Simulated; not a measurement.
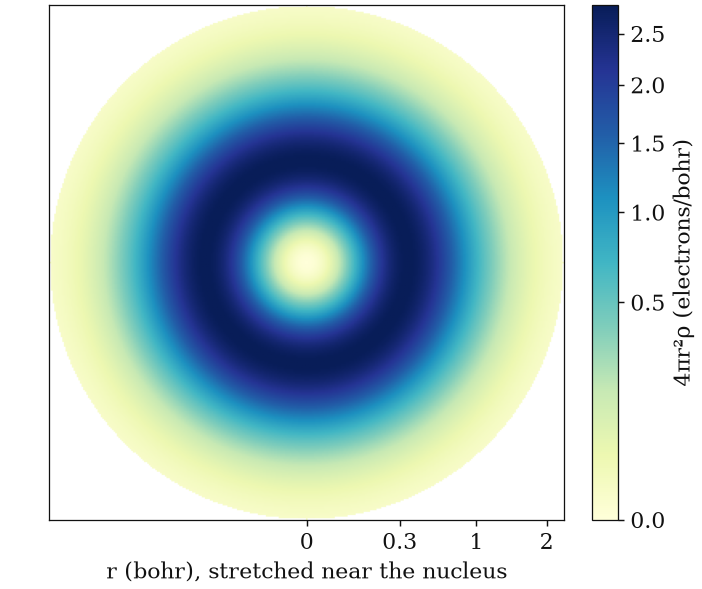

*The radial density 4πr²ρ as a disc about the nucleus, with the radius drawn as r to the power 0.5.*

There is one bright ring, at r = 0.362 bohr.

**Atomic calculation for Li⁺**

System: Li⁺ (Z = 3, 2 electrons) in the configuration 1s2.
Method: scalar-relativistic Kohn-Sham, exchange-only r2SCAN, spin-polarised, spherical densities, finite nucleus (the in-house radial solver).

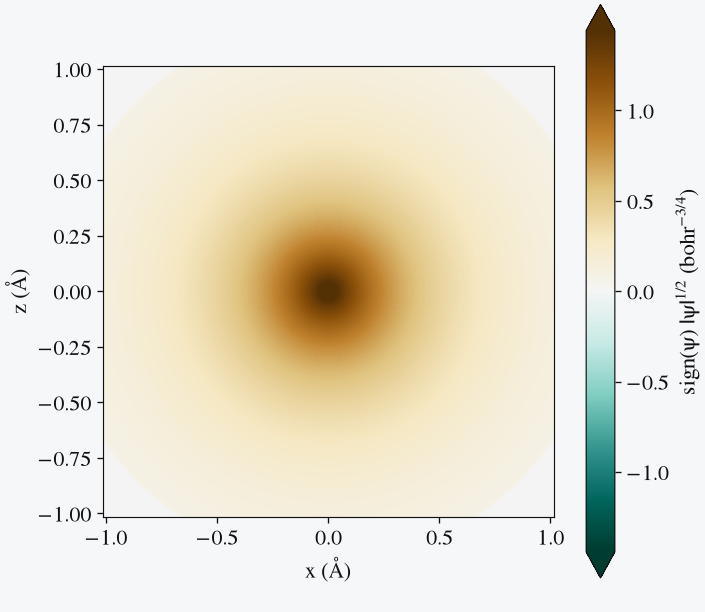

*The 1s orbital. The radial function comes from the spherical calculation and is multiplied by a real spherical harmonic; the overall sign is chosen so that the largest lobe of P(r) is positive; at the scalar-relativistic level it is the large component. In the xz plane through the nucleus, the colour gives the signed square root of ψ. (1 bohr = 0.529 Å.)*

It has no angular node and no radial node. The maximum of P² lies at 0.361 bohr, ⟨r⟩ = 0.576 bohr, 90 % of the charge lies within 1.04 bohr, and the eigenvalue is −61.3 eV, with 2 electrons in the shell.

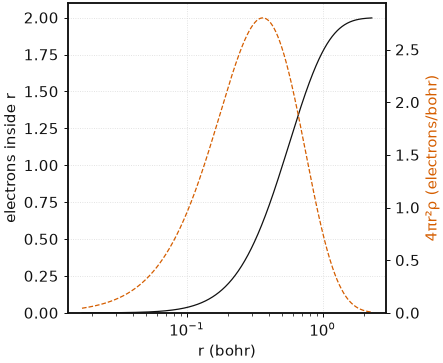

*The number of electrons inside radius r (solid) and the radial density 4πr²ρ (dashed).*

The count levels off at 2 electrons. Half of them lie within 0.505 bohr, 90 % within 1.04 bohr and 99 % within 1.69 bohr. The radial density has a single maximum, so no shell boundary shows.

Input and output of the run follow.

The input:
```
Z 3
configuration [He]
relativity scalar-relativistic
functional r2scan,
spin polarised
nucleus finite rms 2.444 fm
c 137.035999084
```

Energies in input and log are in hartree, lengths in bohr (the nuclear radius in fm).

Output:
```
1s      1   1.0000          -2.25400678
1s      2   1.0000          -2.25400678
Etot -7.24217467224025
Ekin 7.243714746858444
Encl -16.126996021850758
Eh 3.2931616366409067
Exc -1.6520550338888422
err 1.2793423601714243e-07
it 15
```

Results in brief:

```
                       quantity                      value
                        outcome                  converged
                   total energy          −7.242175 hartree
                 kinetic energy           7.243715 hartree
        electron–nucleus energy         −16.126996 hartree
                 Hartree energy           3.293162 hartree
    exchange–correlation energy          −1.652055 hartree
radius at density 0.001 e/bohr³                  1.84 bohr
                 SCF iterations                         15
                       hardware  1 CPU thread, shared host
```

Run time: the run behind this needed 0.04 s on one thread (processor not recorded).
